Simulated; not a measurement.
PtSe2: single-point calculation

- system: PtSe2 (P-3m1, 3 atoms in the cell)
- method: DFT, PBEsol, plane waves, PAW, Ueff = 3 eV on Pt d, no spin polarisation

The structure derives from an entry of the Crystallography Open Database. Figures and captions count atoms from 1; the log counts them from 0 in places.

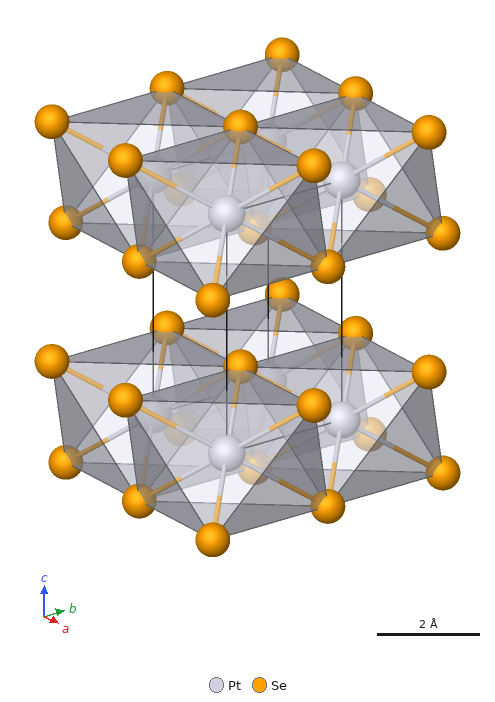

**Figure 1.** The structure (polyhedral view of the cell of the calculation, set on other vectors, seen slightly off an axis; polyhedra are completed across the faces of the cell). An atom can appear more than once, as a periodic image.

**Results in brief**

| quantity | value |
| --- | --- |
| outcome | converged |
| space group (tolerance 0.01 Å) | P-3m1 (164) |
| electrons treated | 50 |
| free energy | −23232.0953 eV |
| Fermi energy | 13.317 eV |
| gap on the k-point mesh | none (metallic) |
| pressure | 0.21 GPa |
| largest force (length of the vector) | 0.102 eV/Å |
| hardware | 4 threads of Intel Xeon (Granite Rapids), 32 GiB of memory available, shared host |
| wall time | 7.8 s (CPU time 29 s) |
| peak memory | 1.2 GiB |

**Notes**

Settings chosen away from the usual ones: scf.lower_state_search set to standard; hamiltonian.hubbard set to {"sites": [{"species": "Pt", "l": "d", "u_eff": 3.0}], "double_counting": "fll"}. Warnings of the run: the k-point mesh lowers the symmetry that the run can use. Spin–orbit coupling is left out, which matters for Pt.

**The input**
```yaml
crystal:
  lattice:
    - [3.7607248992, 0.0, 0.0]
    - [0.0, 8.1290185437, 0.0]
    - [1.8803624496, 2.6097341933, 1.9484805018]
  atoms:
    - { symbol: Pt, position: [0.0, 0.0, 0.0] }
    - { symbol: Se, position: [0.0726578712, 0.7393245379, 0.8546842576] }
    - { symbol: Se, position: [0.9273421288, 0.2606754621, 0.1453157424] }
basis:
  ecutwfc: 420
kpoints:
  mp_grid: { grid: [9, 5, 17] }
hamiltonian:
  xc: pbesol
  hubbard: { sites: [{ species: Pt, l: d, u_eff: 3.0 }], double_counting: fll }
scf:
  occupations: { method: gaussian, width: 0.1 }
  lower_state_search: standard
output:
  forces: true
  eigenvalues: true
  stress: true
```

Launch command:
```bash
dft run input.yaml --threads 4 --pin off --max-ram 10240MiB --backend cpu --events-out ev --progress --plain --runs-dir out
```

**Output**
```
Warning: crystal.symmetry: narrowed to the stabiliser of the k-point mesh — unitary ops 12 → 2; excluded 10 operations that carry a point of the 9×5×17 mesh (shift [0, 0, 0]) off the mesh (the run samples exactly the mesh kpoints.mp_grid names, as under crystal.symmetry.detect: false, and its converged state has the mesh's symmetry, not the crystal's; ε∞, the Born charges and the force constants of a linear response (`dielectric:` by the response, `phonons.method: dfpt`) are averaged over those of the crystal's operations that the state keeps within a tolerance, where `mesh_tensors`, `unaveraged_element` or `gamma_mean_max_change_ev_ang2` stands beside them; a row that `dielectric.field_direction` solves alone is averaged likewise, with nothing beside; a Γ-centred mesh of equal divisions is mapped onto itself by every operation and keeps the whole group, as does a half-shifted one under kpoints.further_shifts: images)
Pt: projections on atomic orbitals take those of the free atom [Kr 4d10 4f14] 5s2 5p6 5d9 6s1, of charge +0.00 (hamiltonian.pseudopotentials.projection_atoms); the dataset's partial waves leave at most 9.1e-5 of an orbital's norm unspanned inside its sphere
Se: projections on atomic orbitals take those of the free atom [Ar] 3d10 4s2 4p4, of charge +0.00 (hamiltonian.pseudopotentials.projection_atoms); the dataset's partial waves leave at most 2.3e-6 of an orbital's norm unspanned inside its sphere
Engine: dft, x86_64-unknown-linux-gnu
Pseudopotentials: kind: paw
Pseudopotential: Pt, paw, valence charge 18, recommended cutoff 420 eV (normal), Pt.paw
Pseudopotential: Se, paw, valence charge 16, recommended cutoff 420 eV (normal), Se.paw
Functional definition: PBEsol
  exchange = pbesol_x
  correlation = pbesol_c
Crystal: 3 atoms, lattice volume = 59.567 Å³
Basis set: ecut = 420 eV, 1169 PW (Γ), exchange–correlation on 54×120×54 points (8 copies of the dense FFT grid, shifted against one another)
Bands: 30, of which v1, the nominal top of the filled ones, is band 25 counted from 1 (24 counted from 0)
Symmetry: 2 space group operations
k-points: 383 of 765
Non-local potential: Pt, projectors of the file, l = 0: 3, l = 1: 2, l = 2: 2, l = 3: 1
Non-local potential: Se, projectors of the file, l = 0: 2, l = 1: 2, l = 2: 3, l = 3: 1
PAW form: soft (Blöchl's): semilocal exchange-correlation on the pseudo side does not see the compensation charge
PAW frozen core: Pt, regenerated for the run's functional, and the local potential with it (the file was generated under x = pbe(κ = 0.804, μ = 0.2195149727645171), c = pbe(β = 0.06672455060314922))
PAW frozen core: Se, regenerated for the run's functional, and the local potential with it (the file was generated under x = pbe(κ = 0.804, μ = 0.2195149727645171), c = pbe(β = 0.06672455060314922))
PAW one-centre angular grid: Pt, 590 points (default); XC on 64 Gauss nodes
PAW one-centre angular grid: Se, 590 points (default); XC on 64 Gauss nodes
Initial density: superposition of atomic densities (chi_scale 0.1, normalization cell, long waves of neutral atoms under a Hubbard term (reshape's long-wave potential 0.01 eV rms, cloud 2.56 Å wide))
Initial wavefunctions: pseudopotential atomic-orbital guess
Functional: x = pbesol(κ = 0.804, μ = 0.12345679012345678), c = pbesol(β = 0.046)
iter 1 solved again at ethr=1.30e-3 eV; its pass at ethr=3.10e-3 eV (dr2=6.48e-1 eV) is discarded
SCF iter   1: F=—  HF=-23232.085965 eV  |F-HF|=—  |Δ(HF+E_count)|=         —  Δρ=4.14e-2  dr2=6.54e-1  ethr=1.30e-3  ⟨swp⟩=1.0  Hψ=56952  notcnv=0
preconditioner: auto → Kerker (q_TF=auto, 2.650 Å⁻¹)  [metal: Δε(μ)=0.027 eV  Ē_g=10.418 eV  σ=0.100 eV  W_gap=0.15  n_scr=22 (ndim 8)  ℏωp=22.6 eV  f_vac=0.010  D(μ)=0.96/eV (n_scr^D=2)]
SCF iter   2: F=—  HF=-23232.105592 eV  |F-HF|=—  |Δ(HF+E_count)|=   1.96e-2  Δρ=2.65e-2  dr2=2.54e-1  ethr=1.30e-3  ⟨swp⟩=2.0  Hψ=13353  notcnv=0
SCF iter   3: F=—  HF=-23232.100539 eV  |F-HF|=—  |Δ(HF+E_count)|=   5.05e-3  Δρ=4.06e-3  dr2=2.24e-2  ethr=5.08e-4  ⟨swp⟩=2.0  Hψ=17988  notcnv=0  defer=145
SCF iter   4: F=—  HF=-23232.095571 eV  |F-HF|=—  |Δ(HF+E_count)|=   4.97e-3  Δρ=1.88e-3  dr2=4.68e-3  ethr=4.49e-5  ⟨swp⟩=2.1  Hψ=19369  notcnv=0  defer=189
SCF iter   5: F=—  HF=-23232.095369 eV  |F-HF|=—  |Δ(HF+E_count)|=   2.02e-4  Δρ=5.76e-4  dr2=4.30e-4  ethr=9.35e-6  ⟨swp⟩=2.0  Hψ=13929  notcnv=0  defer=189
SCF iter   6: F=—  HF=-23232.095310 eV  |F-HF|=—  |Δ(HF+E_count)|=   5.91e-5  Δρ=2.68e-4  dr2=6.52e-5  ethr=8.59e-7  ⟨swp⟩=2.0  Hψ=19268  notcnv=0  defer=189
SCF iter   7: F=—  HF=-23232.095298 eV  |F-HF|=—  |Δ(HF+E_count)|=   1.22e-5  Δρ=6.87e-5  dr2=4.15e-6  ethr=1.30e-7  ⟨swp⟩=2.0  Hψ=17903  notcnv=0  defer=189
SCF iter   8: F=—  HF=-23232.095298 eV  |F-HF|=—  |Δ(HF+E_count)|=   6.17e-7  Δρ=2.49e-5  dr2=6.85e-7  ethr=8.31e-9  ⟨swp⟩=2.1  Hψ=14403  notcnv=0  defer=189
SCF iter   9: F=-23232.095298 eV  HF=-23232.095298 eV  |F-HF|=1.78e-8  |Δ(HF+E_count)|=   1.41e-7  Δρ=8.60e-6  dr2=6.73e-8  ethr=2.00e-10  ⟨swp⟩=6.0  Hψ=44229  notcnv=0
SCF 1 converged in 9 iterations: F = -23232.095298 eV  dr2 = 6.73e-8
  greatest PAW one-centre occupation: 1.000 electrons in one spin orbital (limit 2), on the Pt atom at site 0 (counted from 0), in its partial waves of l = 0
SCF converged after 9 iterations
Free energy (F): -23232.095298 eV
Harris-Foulkes:  -23232.095298 eV  (|F-HF|=1.78e-8)
Internal energy: -23232.091103 eV  (E = F + TS)
E sigma→0 (E₀):  -23232.093200 eV
Entropy (-TS):   -0.004196 eV (-1.399 meV/atom)
Fermi energy:    13.316905 eV
--- Per-component energies (eV) ---
  E_band       = -954.868985
  E_kinetic    = 875.889211
  E_local      = -6553.492818  (includes V_loc(G=0)·N_el)
  E_nonlocal   = -979.614676
  E_hartree    = 3035.920536
  E_xc         = -467.362259
  E_vxc        = -499.141744  (∫ρ·V_xc dr)
  E_hubbard    = 1.334081  (on-site DFT+U / exact-exchange correction)
  E_vhub       = -10.580645  (the Hubbard potential's part of the band-sum identity)
  E_paw        = -13054.350050  (= ΣΔE_a)
  E_vpaw       = 140.225909  (= ΣTr[D̂ρ^β])
  E_aug_tail   = -0.001030  (compensation charges beyond the density's cutoff)
  E_ewald      = -6092.717979
  E_core_change = 2.303882  (= ΣΔE_core)
  E_smearing   = -0.004196  (= −TS)
  E_closure    = 0.000000  (closes the sum)
  Σ components = -23232.095298   (vs F -23232.095298, Δ=0.00e0)
--- Forces (eV/Å), atoms counted from 1 ---
  atom   1  Pt     0.00000000     0.00000000     0.00000000
  atom   2  Se     0.00344189    -0.05945400     0.08219649
  atom   3  Se    -0.00344189     0.05945400    -0.08219649
  max |Σ_I F_I| component: 0.00e0 eV/Å
--- Stress (GPa, compression-positive) ---
        0.320014       0.003709       0.040687
        0.003709       0.179542       0.140503
        0.040687       0.140503       0.117225
  P = ⅓ Tr σ = 0.2056 GPa (2.056 kbar)
--- Band table (eV; the first three rows and the last of 383) ---
  k-point 0: bands = ["-85.4885", "-39.7352", "-39.7337", "-39.6289", "-35.2120", "-35.2117", "-35.2085", "-35.2085", "-35.2053", "-35.2051", "-35.1998", "-35.1996", "-35.1993", "-35.1991", "-2.2869", "0.7696", "5.8490", "6.7064", "6.7069", "8.6063", "8.6073", "10.3227", "12.4123", "12.4126", "14.1377", "14.5046", "14.5050", "16.7392", "17.5316", "20.7115"]
  k-point 1: bands = ["-85.4885", "-39.7354", "-39.7339", "-39.6289", "-35.2117", "-35.2115", "-35.2087", "-35.2086", "-35.2050", "-35.2049", "-35.2002", "-35.1999", "-35.1994", "-35.1989", "-2.1850", "0.5790", "6.0819", "6.7532", "6.7587", "8.5707", "8.5755", "10.2889", "12.1206", "12.2079", "13.5679", "14.4896", "14.9310", "17.1668", "18.1152", "20.5767"]
  k-point 2: bands = ["-85.4885", "-39.7361", "-39.7342", "-39.6289", "-35.2113", "-35.2109", "-35.2091", "-35.2089", "-35.2045", "-35.2042", "-35.2011", "-35.2006", "-35.1995", "-35.1987", "-1.8894", "0.1417", "6.4035", "6.8955", "7.0594", "8.4645", "8.4790", "10.2448", "11.4786", "11.7373", "12.9787", "14.3381", "15.5095", "18.1617", "19.0963", "20.3844"]
  k-point 382: bands = ["-85.4884", "-39.7436", "-39.7366", "-39.6285", "-35.2113", "-35.2110", "-35.2092", "-35.2088", "-35.2040", "-35.2033", "-35.2024", "-35.2007", "-35.1987", "-35.1985", "-0.6466", "-0.0358", "5.6118", "7.0964", "7.4146", "8.5318", "9.0196", "9.2627", "9.5257", "10.5063", "12.0220", "14.1707", "14.9727", "17.7102", "18.5833", "22.0474"]
Occupation matrices written to [file]
```

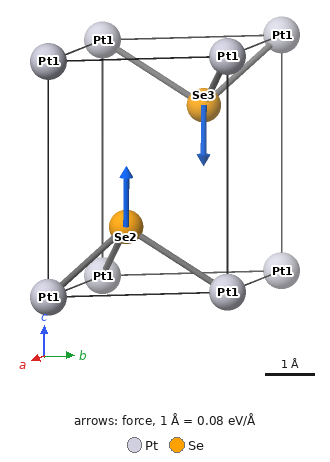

**Figure 2.** Forces on the atoms as blue arrows (ball-and-stick view of the cell of the calculation, set on other vectors, seen slightly off an axis; atoms are numbered from 1 in the order of the input). The largest act on Se2, Se3 (0.10 eV/Å). The geometry is not a stationary point of this energy.

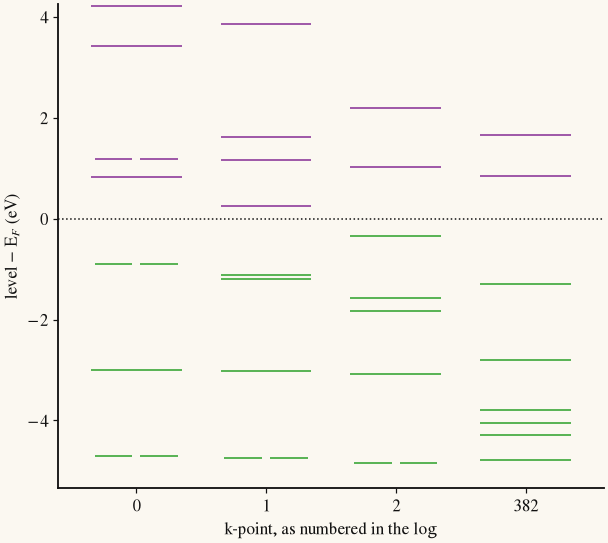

**Figure 3.** Kohn–Sham levels near the Fermi level (dotted) at the few k-points that the log prints; levels within 0.02 eV of each other stand side by side. The system is metallic on the full mesh.
